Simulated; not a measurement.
# AlPH₂ (triplet): PBE, r2SCAN, PBE0, B3LYP, wB97M-V over vertical spin and charge gaps, cc-pVDZ, part 2 of 3

Gaussian basis; cc-pVDZ, all electrons in the functionals. Earlier steps stand in the parts before.

## (14) PBE0, charge 0, quintet

The input, in.yaml:

```yaml
crystal:
  periodic: [false, false, false]
  atoms:
    - {symbol: Al, position_ang: [0.000000, 0.000000, 1.179176]}
    - {symbol: P, position_ang: [0.000000, 0.000000, -1.155185]}
    - {symbol: H, position_ang: [0.000000, 1.378539, 1.966597]}
    - {symbol: H, position_ang: [0.000000, -1.378539, 1.966597]}
basis:
  gaussian: {orbitals: cc-pVDZ}
magnetization: {spin_polarized: true, initial_magnetization: 4}
hamiltonian: {xc: {name: PBE0}}
output: {forces: true, orbitals: {seedname: orbitals}}
```

Run with:

```sh
$ dft run in.yaml --threads 1 --pin off --events-out ev --progress --plain --max-ram 4096MiB --backend cpu
```

The program printed:

```text
Functional definition: PBE0
  name "PBE0"
  cite "Adamo & Barone, J. Chem. Phys. 110, 6158 (1999) doi:10.1063/1.478522"
  cite "Perdew, Burke & Ernzerhof, Phys. Rev. Lett. 77, 3865 (1996) doi:10.1103/PhysRevLett.77.3865"
  parent pbe
  parameter a = 0.25
  parameter kappa = 0.804
  parameter beta = 0.06672455060314922
  exchange = (1 - a)*pbe_x(kappa = kappa, mu = beta*pi^2/3) + a*exact_x
  correlation = pbe_c(beta = beta)
458 factors; integrals over basis functions are off by at most 9.7e-4 eV
mean field evaluation 1: about -15904.4703 eV, gradient 9.4e0 eV
mean field evaluation 2: about -15902.2177 eV, gradient 1.7e1 eV
mean field evaluation 4: about -15905.5370 eV, gradient 4.8e-1 eV
mean field evaluation 8: about -15905.5963 eV, gradient 6.9e-2 eV
mean field evaluation 16: about -15905.5964 eV, gradient 1.9e-5 eV
mean field -15905.59638966 eV, -584.5198861197 hartree, gradient 2.2e-5 eV, S^2 6.002969; 1 other end points of the search recorded, 0 dependent functions left out
the calculation of the forces begins
reference -15905.59642023 eV, -584.5198872431 hartree; 17, 13 occupied and 29, 33 virtual orbitals, 458 factors
Total energy: -15905.59642023 eV, -584.5198872431 hartree
Atom 0 at     0.000000     0.000000     1.179176 Å, force    -0.000000     0.000000     2.718538 eV/Å
Atom 1 at     0.000000     0.000000    -1.155185 Å, force     0.000000     0.000000    -1.703947 eV/Å
Atom 2 at     0.000000     1.378539     1.966597 Å, force    -0.000000     0.445486    -0.507295 eV/Å
Atom 3 at     0.000000    -1.378539     1.966597 Å, force     0.000000    -0.445486    -0.507295 eV/Å
Dipole moment:     0.000000    -0.000000    -0.817846 e Å
```

Wall time 1.8 s (1 thread of AMD EPYC 7R13, shared host).

From the report: ⟨S²⟩ of the determinant 6.003 (pure quintet: 6.00).

From charge 0, triplet: +3.892 eV.

## (15) PBE0, charge 1, doublet

in.yaml: that of step 14 with these lines changed.

```diff
@@ -9,3 +9,4 @@
   gaussian: {orbitals: cc-pVDZ}
-magnetization: {spin_polarized: true, initial_magnetization: 4}
+total_charge: 1
+magnetization: {spin_polarized: true, initial_magnetization: 1}
 hamiltonian: {xc: {name: PBE0}}
```

Launched as before.

The program printed:

```text
Functional definition: PBE0
  name "PBE0"
  cite "Adamo & Barone, J. Chem. Phys. 110, 6158 (1999) doi:10.1063/1.478522"
  cite "Perdew, Burke & Ernzerhof, Phys. Rev. Lett. 77, 3865 (1996) doi:10.1103/PhysRevLett.77.3865"
  parent pbe
  parameter a = 0.25
  parameter kappa = 0.804
  parameter beta = 0.06672455060314922
  exchange = (1 - a)*pbe_x(kappa = kappa, mu = beta*pi^2/3) + a*exact_x
  correlation = pbe_c(beta = beta)
458 factors; integrals over basis functions are off by at most 9.7e-4 eV
mean field evaluation 1: about -15899.2517 eV, gradient 7.6e0 eV
mean field evaluation 2: about -15896.4237 eV, gradient 1.7e1 eV
mean field evaluation 4: about -15899.9532 eV, gradient 2.6e-1 eV
mean field evaluation 8: about -15899.9980 eV, gradient 1.1e-1 eV
mean field evaluation 16: about -15900.0006 eV, gradient 6.2e-4 eV
mean field evaluation 32: about -15900.0743 eV, gradient 1.5e-4 eV
mean field evaluation 64: about -15899.9643 eV, gradient 6.9e-1 eV
mean field evaluation 96: about -15900.0068 eV, gradient 5.3e-1 eV
mean field -15900.07432581 eV, -584.3169540161 hartree, gradient 5.3e-7 eV, S^2 1.231940; 10 other end points of the search recorded, 0 dependent functions left out
the calculation of the forces begins
reference -15900.07435403 eV, -584.3169550533 hartree; 15, 14 occupied and 31, 32 virtual orbitals, 458 factors
WARN: the results are in doubt because the forces break the atoms' symmetry
Total energy: -15900.07435403 eV, -584.3169550533 hartree
Atom 0 at     0.000000     0.000000     1.179176 Å, force    -0.000000    -0.192384     1.363797 eV/Å
Atom 1 at     0.000000     0.000000    -1.155185 Å, force     0.000000     0.041970    -0.684698 eV/Å
Atom 2 at     0.000000     1.378539     1.966597 Å, force     0.000000     0.349564    -0.332126 eV/Å
Atom 3 at     0.000000    -1.378539     1.966597 Å, force    -0.000000    -0.199150    -0.346974 eV/Å
Dipole moment:    -0.000000     0.026412    -0.061750 e Å
In doubt: the forces break the atoms' symmetry
```

Wall time 9 s (1 thread of AMD EPYC 7R13, shared host).

From the report: ⟨S²⟩ of the determinant 1.232 (pure doublet: 0.75). The program marks this result as in doubt; its last lines say why.

From charge 0, triplet: +9.414 eV.

## (16) PBE0, charge 1, quartet

in.yaml: that of step 15 with these lines changed.

```diff
@@ -10,4 +10,4 @@
 total_charge: 1
-magnetization: {spin_polarized: true, initial_magnetization: 1}
+magnetization: {spin_polarized: true, initial_magnetization: 3}
 hamiltonian: {xc: {name: PBE0}}
-output: {forces: true, orbitals: {seedname: orbitals}}
+output: {orbitals: {seedname: orbitals}}
```

Same command.

The program printed (excerpt; [...] marks lines left out):

```text
Functional definition: PBE0
  name "PBE0"
  cite "Adamo & Barone, J. Chem. Phys. 110, 6158 (1999) doi:10.1063/1.478522"
  cite "Perdew, Burke & Ernzerhof, Phys. Rev. Lett. 77, 3865 (1996) doi:10.1103/PhysRevLett.77.3865"
  parent pbe
[...]
458 factors; integrals over basis functions are off by at most 9.7e-4 eV
[...]
mean field -15900.13063624 eV, -584.3190233862 hartree, gradient 5.6e-5 eV, S^2 3.753768; 1 other end points of the search recorded, 0 dependent functions left out
reference -15900.13066499 eV, -584.3190244429 hartree; 16, 13 occupied and 30, 33 virtual orbitals, 458 factors
Total energy: -15900.13066499 eV, -584.3190244429 hartree
```

Run time: 1.4 s. Hardware: 1 thread of AMD EPYC 7R13, shared host.

From the report: ⟨S²⟩ of the determinant 3.754 (pure quartet: 3.75).

From charge 0, triplet: +9.357 eV.

Orbitals, density, ELF and potential are computed afterwards from the orbital file.

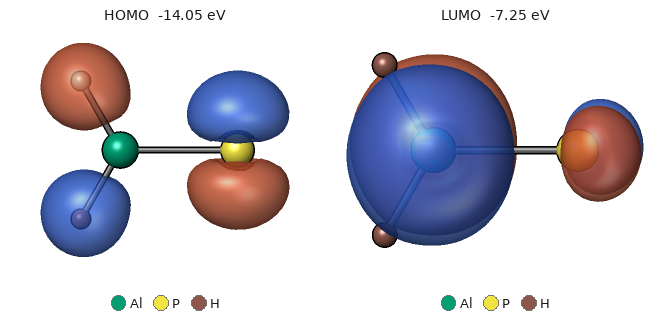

Frontier orbitals at PBE0/cc-pVDZ (alpha spin); each surface holds 70 % of the orbital's density, blue and red mark the sign.

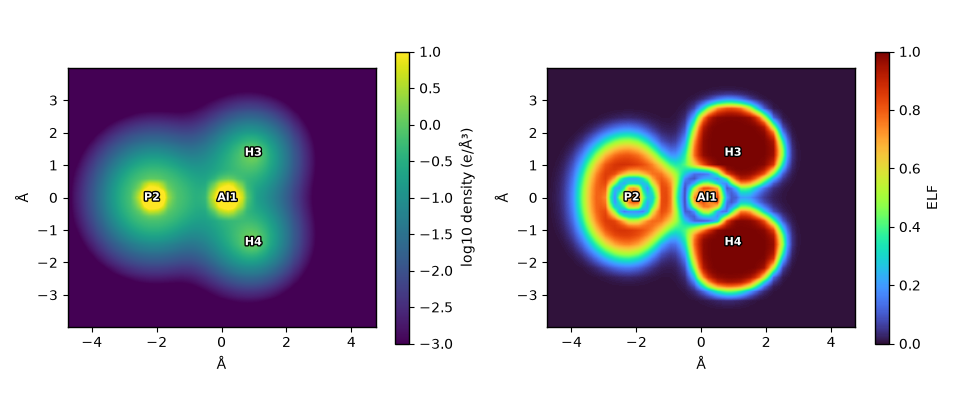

Density (left) and ELF (right) in a plane through or near 4 of the atoms.

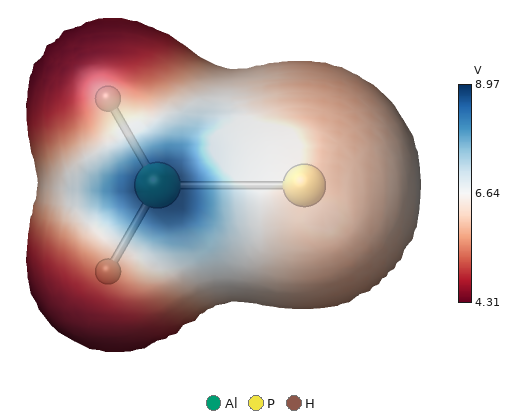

The potential that a unit positive charge feels on the 0.002 e/bohr³ surface, from 4.31 to 8.97 V.

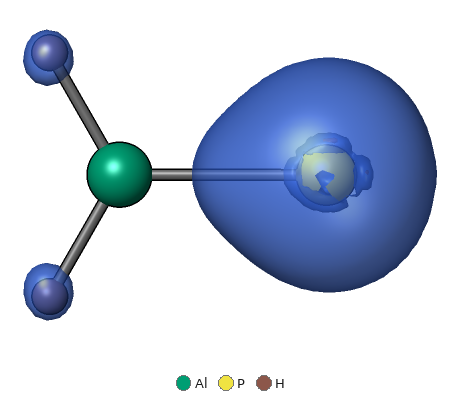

Spin density at ±0.09 e/Å³ (alpha excess blue, beta excess red).

## (17) B3LYP, charge 0, triplet

in.yaml: that of step 16 with these lines changed.

```diff
@@ -9,5 +9,3 @@
   gaussian: {orbitals: cc-pVDZ}
-total_charge: 1
-magnetization: {spin_polarized: true, initial_magnetization: 3}
-hamiltonian: {xc: {name: PBE0}}
-output: {orbitals: {seedname: orbitals}}
+magnetization: {spin_polarized: true, initial_magnetization: 2}
+hamiltonian: {xc: {name: B3LYP}}
```

Same command.

The program printed (excerpt; [...] marks lines left out):

```text
Functional definition: B3LYP
  name "B3LYP"
  cite "Stephens, Devlin, Chabalowski & Frisch, J. Phys. Chem. 98, 11623 (1994) doi:10.1021/j100096a001"
  cite "Becke, Phys. Rev. A 38, 3098 (1988) doi:10.1103/PhysRevA.38.3098"
  cite "Lee, Yang & Parr, Phys. Rev. B 37, 785 (1988) doi:10.1103/PhysRevB.37.785"
  cite "Vosko, Wilk & Nusair, Can. J. Phys. 58, 1200 (1980) doi:10.1139/p80-159"
[...]
458 factors; integrals over basis functions are off by at most 9.7e-4 eV
[...]
mean field -15917.28722225 eV, -584.9495162928 hartree, gradient 3.0e-5 eV, S^2 2.004061; 1 other end points of the search recorded, 0 dependent functions left out
reference -15917.28745410 eV, -584.9495248134 hartree; 16, 14 occupied and 30, 32 virtual orbitals, 458 factors
Total energy: -15917.28745410 eV, -584.9495248134 hartree
```

Run time: 1.3 s. Hardware: 1 thread of AMD EPYC 7R13, shared host.

From the report: ⟨S²⟩ of the determinant 2.004 (pure triplet: 2.00).

## (18) B3LYP, charge 0, singlet

in.yaml: that of step 17 with these lines changed.

```diff
@@ -9,3 +9,3 @@
   gaussian: {orbitals: cc-pVDZ}
-magnetization: {spin_polarized: true, initial_magnetization: 2}
+magnetization: {spin_polarized: true, initial_magnetization: 0}
 hamiltonian: {xc: {name: B3LYP}}
```

The command is unchanged.

The program printed (excerpt; [...] marks lines left out):

```text
Functional definition: B3LYP
  name "B3LYP"
  cite "Stephens, Devlin, Chabalowski & Frisch, J. Phys. Chem. 98, 11623 (1994) doi:10.1021/j100096a001"
  cite "Becke, Phys. Rev. A 38, 3098 (1988) doi:10.1103/PhysRevA.38.3098"
  cite "Lee, Yang & Parr, Phys. Rev. B 37, 785 (1988) doi:10.1103/PhysRevB.37.785"
  cite "Vosko, Wilk & Nusair, Can. J. Phys. 58, 1200 (1980) doi:10.1139/p80-159"
[...]
458 factors; integrals over basis functions are off by at most 9.7e-4 eV
[...]
mean field -15917.04435040 eV, -584.9405909171 hartree, gradient 9.0e-6 eV, S^2 0.964680; 10 other end points of the search recorded, 0 dependent functions left out
reference -15917.04458039 eV, -584.9405993691 hartree; 15, 15 occupied and 31, 31 virtual orbitals, 458 factors
Total energy: -15917.04458039 eV, -584.9405993691 hartree
```

It took 7.5 s on 1 thread of AMD EPYC 7R13, shared host.

From the report: ⟨S²⟩ of the determinant 0.965 (pure singlet: 0.00). The determinant is far from a pure spin state, so its energy mixes those of several spin states (harmless only where they are near-degenerate, as at dissociation).

From charge 0, triplet: +0.243 eV.

## (19) B3LYP, charge 0, quintet

in.yaml: that of step 18 with these lines changed.

```diff
@@ -9,3 +9,3 @@
   gaussian: {orbitals: cc-pVDZ}
-magnetization: {spin_polarized: true, initial_magnetization: 0}
+magnetization: {spin_polarized: true, initial_magnetization: 4}
 hamiltonian: {xc: {name: B3LYP}}
```

The command is unchanged.

The program printed (excerpt; [...] marks lines left out):

```text
Functional definition: B3LYP
  name "B3LYP"
  cite "Stephens, Devlin, Chabalowski & Frisch, J. Phys. Chem. 98, 11623 (1994) doi:10.1021/j100096a001"
  cite "Becke, Phys. Rev. A 38, 3098 (1988) doi:10.1103/PhysRevA.38.3098"
  cite "Lee, Yang & Parr, Phys. Rev. B 37, 785 (1988) doi:10.1103/PhysRevB.37.785"
  cite "Vosko, Wilk & Nusair, Can. J. Phys. 58, 1200 (1980) doi:10.1139/p80-159"
[...]
458 factors; integrals over basis functions are off by at most 9.7e-4 eV
[...]
mean field -15913.25294763 eV, -584.8012594352 hartree, gradient 2.6e-5 eV, S^2 6.002813; 1 other end points of the search recorded, 0 dependent functions left out
reference -15913.25318179 eV, -584.8012680404 hartree; 17, 13 occupied and 29, 33 virtual orbitals, 458 factors
Total energy: -15913.25318179 eV, -584.8012680404 hartree
```

It took 1.6 s on 1 thread of AMD EPYC 7R13, shared host.

From the report: ⟨S²⟩ of the determinant 6.003 (pure quintet: 6.00).

From charge 0, triplet: +4.034 eV.

## (20) B3LYP, charge 1, doublet

in.yaml: that of step 19 with these lines changed.

```diff
@@ -9,3 +9,4 @@
   gaussian: {orbitals: cc-pVDZ}
-magnetization: {spin_polarized: true, initial_magnetization: 4}
+total_charge: 1
+magnetization: {spin_polarized: true, initial_magnetization: 1}
 hamiltonian: {xc: {name: B3LYP}}
```

The command is unchanged.

The program printed (excerpt; [...] marks lines left out):

```text
Functional definition: B3LYP
  name "B3LYP"
  cite "Stephens, Devlin, Chabalowski & Frisch, J. Phys. Chem. 98, 11623 (1994) doi:10.1021/j100096a001"
  cite "Becke, Phys. Rev. A 38, 3098 (1988) doi:10.1103/PhysRevA.38.3098"
  cite "Lee, Yang & Parr, Phys. Rev. B 37, 785 (1988) doi:10.1103/PhysRevB.37.785"
  cite "Vosko, Wilk & Nusair, Can. J. Phys. 58, 1200 (1980) doi:10.1139/p80-159"
[...]
458 factors; integrals over basis functions are off by at most 9.7e-4 eV
[...]
mean field -15907.99173309 eV, -584.6079133670 hartree, gradient 7.4e-6 eV, S^2 1.115786; 8 other end points of the search recorded, 0 dependent functions left out
reference -15907.99196162 eV, -584.6079217652 hartree; 15, 14 occupied and 31, 32 virtual orbitals, 458 factors
Total energy: -15907.99196162 eV, -584.6079217652 hartree
```

Wall time 5.5 s (1 thread of AMD EPYC 7R13, shared host).

From the report: ⟨S²⟩ of the determinant 1.116 (pure doublet: 0.75).

From charge 0, triplet: +9.295 eV.

## (21) B3LYP, charge 1, quartet

in.yaml: that of step 20 with these lines changed.

```diff
@@ -10,3 +10,3 @@
 total_charge: 1
-magnetization: {spin_polarized: true, initial_magnetization: 1}
+magnetization: {spin_polarized: true, initial_magnetization: 3}
 hamiltonian: {xc: {name: B3LYP}}
```

Same command.

The program printed (excerpt; [...] marks lines left out):

```text
Functional definition: B3LYP
  name "B3LYP"
  cite "Stephens, Devlin, Chabalowski & Frisch, J. Phys. Chem. 98, 11623 (1994) doi:10.1021/j100096a001"
  cite "Becke, Phys. Rev. A 38, 3098 (1988) doi:10.1103/PhysRevA.38.3098"
  cite "Lee, Yang & Parr, Phys. Rev. B 37, 785 (1988) doi:10.1103/PhysRevB.37.785"
  cite "Vosko, Wilk & Nusair, Can. J. Phys. 58, 1200 (1980) doi:10.1139/p80-159"
[...]
458 factors; integrals over basis functions are off by at most 9.7e-4 eV
[...]
mean field -15907.89430860 eV, -584.6043330828 hartree, gradient 3.4e-5 eV, S^2 3.754057; 1 other end points of the search recorded, 0 dependent functions left out
reference -15907.89453652 eV, -584.6043414589 hartree; 16, 13 occupied and 30, 33 virtual orbitals, 458 factors
Total energy: -15907.89453652 eV, -584.6043414589 hartree
```

It took 1.4 s on 1 thread of AMD EPYC 7R13, shared host.

From the report: ⟨S²⟩ of the determinant 3.754 (pure quartet: 3.75).

From charge 0, triplet: +9.393 eV.

## (22) wB97M-V, charge 0, triplet

in.yaml: that of step 21 with these lines changed.

```diff
@@ -9,4 +9,4 @@
   gaussian: {orbitals: cc-pVDZ}
-total_charge: 1
-magnetization: {spin_polarized: true, initial_magnetization: 3}
-hamiltonian: {xc: {name: B3LYP}}
+magnetization: {spin_polarized: true, initial_magnetization: 2}
+hamiltonian: {xc: {name: wB97M-V}}
+output: {orbitals: {seedname: orbitals}}
```

Launched as before.

The program printed (excerpt; [...] marks lines left out):

```text
Functional definition: wB97M-V
  name "wB97M-V"
  cite "Mardirossian & Head-Gordon, J. Chem. Phys. 144, 214110 (2016) doi:10.1063/1.4952647"
  cite "Becke, J. Chem. Phys. 107, 8554 (1997) doi:10.1063/1.475007"
  cite "Vydrov & Van Voorhis, J. Chem. Phys. 133, 244103 (2010) doi:10.1063/1.3521275"
  # Of w^i u^j: cxij and so on, Table III.
[...]
  gx(w, u) = 1 - cx + cx01*u + cx10*w
[...]
458 factors; integrals over basis functions are off by at most 9.7e-4 eV
158 factors; integrals over basis functions are off by at most 1.2e-5 eV
[...]
mean field -15914.90325151 eV, -584.8619069839 hartree, gradient 5.4e-5 eV, S^2 2.003071; 1 other end points of the search recorded, 0 dependent functions left out
reference -15914.90329426 eV, -584.8619085550 hartree; 16, 14 occupied and 30, 32 virtual orbitals, 458 factors
Total energy: -15914.90329426 eV, -584.8619085550 hartree
```

Wall time 5 s (1 thread of AMD EPYC 7R13, shared host).

From the report: ⟨S²⟩ of the determinant 2.003 (pure triplet: 2.00).

## (23) wB97M-V, charge 0, singlet

in.yaml: that of step 22 with these lines changed.

```diff
@@ -9,4 +9,4 @@
   gaussian: {orbitals: cc-pVDZ}
-magnetization: {spin_polarized: true, initial_magnetization: 2}
+magnetization: {spin_polarized: true, initial_magnetization: 0}
 hamiltonian: {xc: {name: wB97M-V}}
-output: {orbitals: {seedname: orbitals}}
+output: {forces: true, orbitals: {seedname: orbitals}}
```

Launched as before.

The program printed:

```text
Functional definition: wB97M-V
  name "wB97M-V"
  cite "Mardirossian & Head-Gordon, J. Chem. Phys. 144, 214110 (2016) doi:10.1063/1.4952647"
  cite "Becke, J. Chem. Phys. 107, 8554 (1997) doi:10.1063/1.475007"
  cite "Vydrov & Van Voorhis, J. Chem. Phys. 133, 244103 (2010) doi:10.1063/1.3521275"
  # Of w^i u^j: cxij and so on, Table III.
  parameter omega = 0.3/bohr
  parameter cx = 0.15
  parameter cx01 = 1.007
  parameter cx10 = 0.259
  parameter css00 = 0.443
  parameter css04 = -1.437
  parameter css10 = -4.535
  parameter css20 = -3.390
  parameter css43 = 4.278
  parameter cos00 = 1.000
  parameter cos10 = 1.358
  parameter cos20 = 2.924
  parameter cos21 = -8.812
  parameter cos60 = -1.390
  parameter cos61 = 9.142
  parameter b = 6.0
  parameter c = 0.01
  gx(w, u) = 1 - cx + cx01*u + cx10*w
  gss(w, u) = css00 + css04*u^4 + css10*w + css20*w^2 + css43*w^4*u^3
  gos(w, u) = cos00 + cos10*w + (cos20 + cos21*u)*w^2 + (cos60 + cos61*u)*w^6
  exchange = spin_sum(e_x_unif_sr(omega)*gx(b97_w, b97_u_x)) + cx*exact_x_sr(omega) + exact_x_lr(omega)
  correlation = spin_sum(e_c_pw_mod_same_spin*gss(b97_w, b97_u_same))
      + integral(e_c_pw_mod_opposite_spin*gos(b97_w_opposite, b97_u_opposite)) + vv10(b, c)
458 factors; integrals over basis functions are off by at most 9.7e-4 eV
158 factors; integrals over basis functions are off by at most 1.2e-5 eV
mean field evaluation 1: about -15913.8455 eV, gradient 4.9e0 eV
mean field evaluation 2: about -15914.0950 eV, gradient 1.2e0 eV
mean field evaluation 4: about -15914.1382 eV, gradient 4.9e-1 eV
mean field evaluation 8: about -15914.1424 eV, gradient 1.5e-2 eV
mean field evaluation 16: about -15914.2306 eV, gradient 5.8e-1 eV
mean field evaluation 32: about -15913.8455 eV, gradient 4.9e0 eV
mean field -15914.55124141 eV, -584.8489708517 hartree, gradient 2.7e-6 eV, S^2 0.941911; 7 other end points of the search recorded, 0 dependent functions left out
the calculation of the forces begins
reference -15914.55128423 eV, -584.8489724252 hartree; 15, 15 occupied and 31, 31 virtual orbitals, 458 factors
Total energy: -15914.55128423 eV, -584.8489724252 hartree
Atom 0 at     0.000000     0.000000     1.179176 Å, force     0.000000    -0.000000    -0.048617 eV/Å
Atom 1 at     0.000000     0.000000    -1.155185 Å, force     0.000000     0.000000     0.135805 eV/Å
Atom 2 at     0.000000     1.378539     1.966597 Å, force    -0.000000     0.003473    -0.043594 eV/Å
Atom 3 at     0.000000    -1.378539     1.966597 Å, force     0.000000    -0.003473    -0.043594 eV/Å
Dipole moment:    -0.000000     0.000000     0.086947 e Å
```

Wall time 17 s (1 thread of AMD EPYC 7R13, shared host).

From the report: ⟨S²⟩ of the determinant 0.942 (pure singlet: 0.00). The determinant is far from a pure spin state, so its energy mixes those of several spin states (harmless only where they are near-degenerate, as at dissociation).

From charge 0, triplet: +0.352 eV.

## (24) wB97M-V, charge 0, quintet

in.yaml: that of step 23 with these lines changed.

```diff
@@ -9,3 +9,3 @@
   gaussian: {orbitals: cc-pVDZ}
-magnetization: {spin_polarized: true, initial_magnetization: 0}
+magnetization: {spin_polarized: true, initial_magnetization: 4}
 hamiltonian: {xc: {name: wB97M-V}}
```

Same command.

The program printed:

```text
Functional definition: wB97M-V
  name "wB97M-V"
  cite "Mardirossian & Head-Gordon, J. Chem. Phys. 144, 214110 (2016) doi:10.1063/1.4952647"
  cite "Becke, J. Chem. Phys. 107, 8554 (1997) doi:10.1063/1.475007"
  cite "Vydrov & Van Voorhis, J. Chem. Phys. 133, 244103 (2010) doi:10.1063/1.3521275"
  # Of w^i u^j: cxij and so on, Table III.
  parameter omega = 0.3/bohr
  parameter cx = 0.15
  parameter cx01 = 1.007
  parameter cx10 = 0.259
  parameter css00 = 0.443
  parameter css04 = -1.437
  parameter css10 = -4.535
  parameter css20 = -3.390
  parameter css43 = 4.278
  parameter cos00 = 1.000
  parameter cos10 = 1.358
  parameter cos20 = 2.924
  parameter cos21 = -8.812
  parameter cos60 = -1.390
  parameter cos61 = 9.142
  parameter b = 6.0
  parameter c = 0.01
  gx(w, u) = 1 - cx + cx01*u + cx10*w
  gss(w, u) = css00 + css04*u^4 + css10*w + css20*w^2 + css43*w^4*u^3
  gos(w, u) = cos00 + cos10*w + (cos20 + cos21*u)*w^2 + (cos60 + cos61*u)*w^6
  exchange = spin_sum(e_x_unif_sr(omega)*gx(b97_w, b97_u_x)) + cx*exact_x_sr(omega) + exact_x_lr(omega)
  correlation = spin_sum(e_c_pw_mod_same_spin*gss(b97_w, b97_u_same))
      + integral(e_c_pw_mod_opposite_spin*gos(b97_w_opposite, b97_u_opposite)) + vv10(b, c)
458 factors; integrals over basis functions are off by at most 9.7e-4 eV
158 factors; integrals over basis functions are off by at most 1.2e-5 eV
mean field evaluation 1: about -15909.8255 eV, gradient 8.4e0 eV
mean field evaluation 2: about -15910.5220 eV, gradient 3.6e0 eV
mean field evaluation 4: about -15910.6470 eV, gradient 6.7e-1 eV
mean field evaluation 8: about -15910.6898 eV, gradient 1.1e-1 eV
mean field evaluation 16: about -15910.6905 eV, gradient 3.3e-4 eV
mean field -15910.69050484 eV, -584.7070913994 hartree, gradient 7.8e-5 eV, S^2 6.001801; 1 other end points of the search recorded, 0 dependent functions left out
the calculation of the forces begins
reference -15910.69054400 eV, -584.7070928387 hartree; 17, 13 occupied and 29, 33 virtual orbitals, 458 factors
Total energy: -15910.69054400 eV, -584.7070928387 hartree
Atom 0 at     0.000000     0.000000     1.179176 Å, force    -0.000000    -0.000000     3.214417 eV/Å
Atom 1 at     0.000000     0.000000    -1.155185 Å, force     0.000000     0.000000    -1.960183 eV/Å
Atom 2 at     0.000000     1.378539     1.966597 Å, force    -0.000000     0.273210    -0.627117 eV/Å
Atom 3 at     0.000000    -1.378539     1.966597 Å, force    -0.000000    -0.273210    -0.627117 eV/Å
Dipole moment:     0.000000     0.000000    -0.885032 e Å
```

It took 6.5 s on 1 thread of AMD EPYC 7R13, shared host.

From the report: ⟨S²⟩ of the determinant 6.002 (pure quintet: 6.00).

From charge 0, triplet: +4.213 eV.

(Part 2 of 3 ends here.)
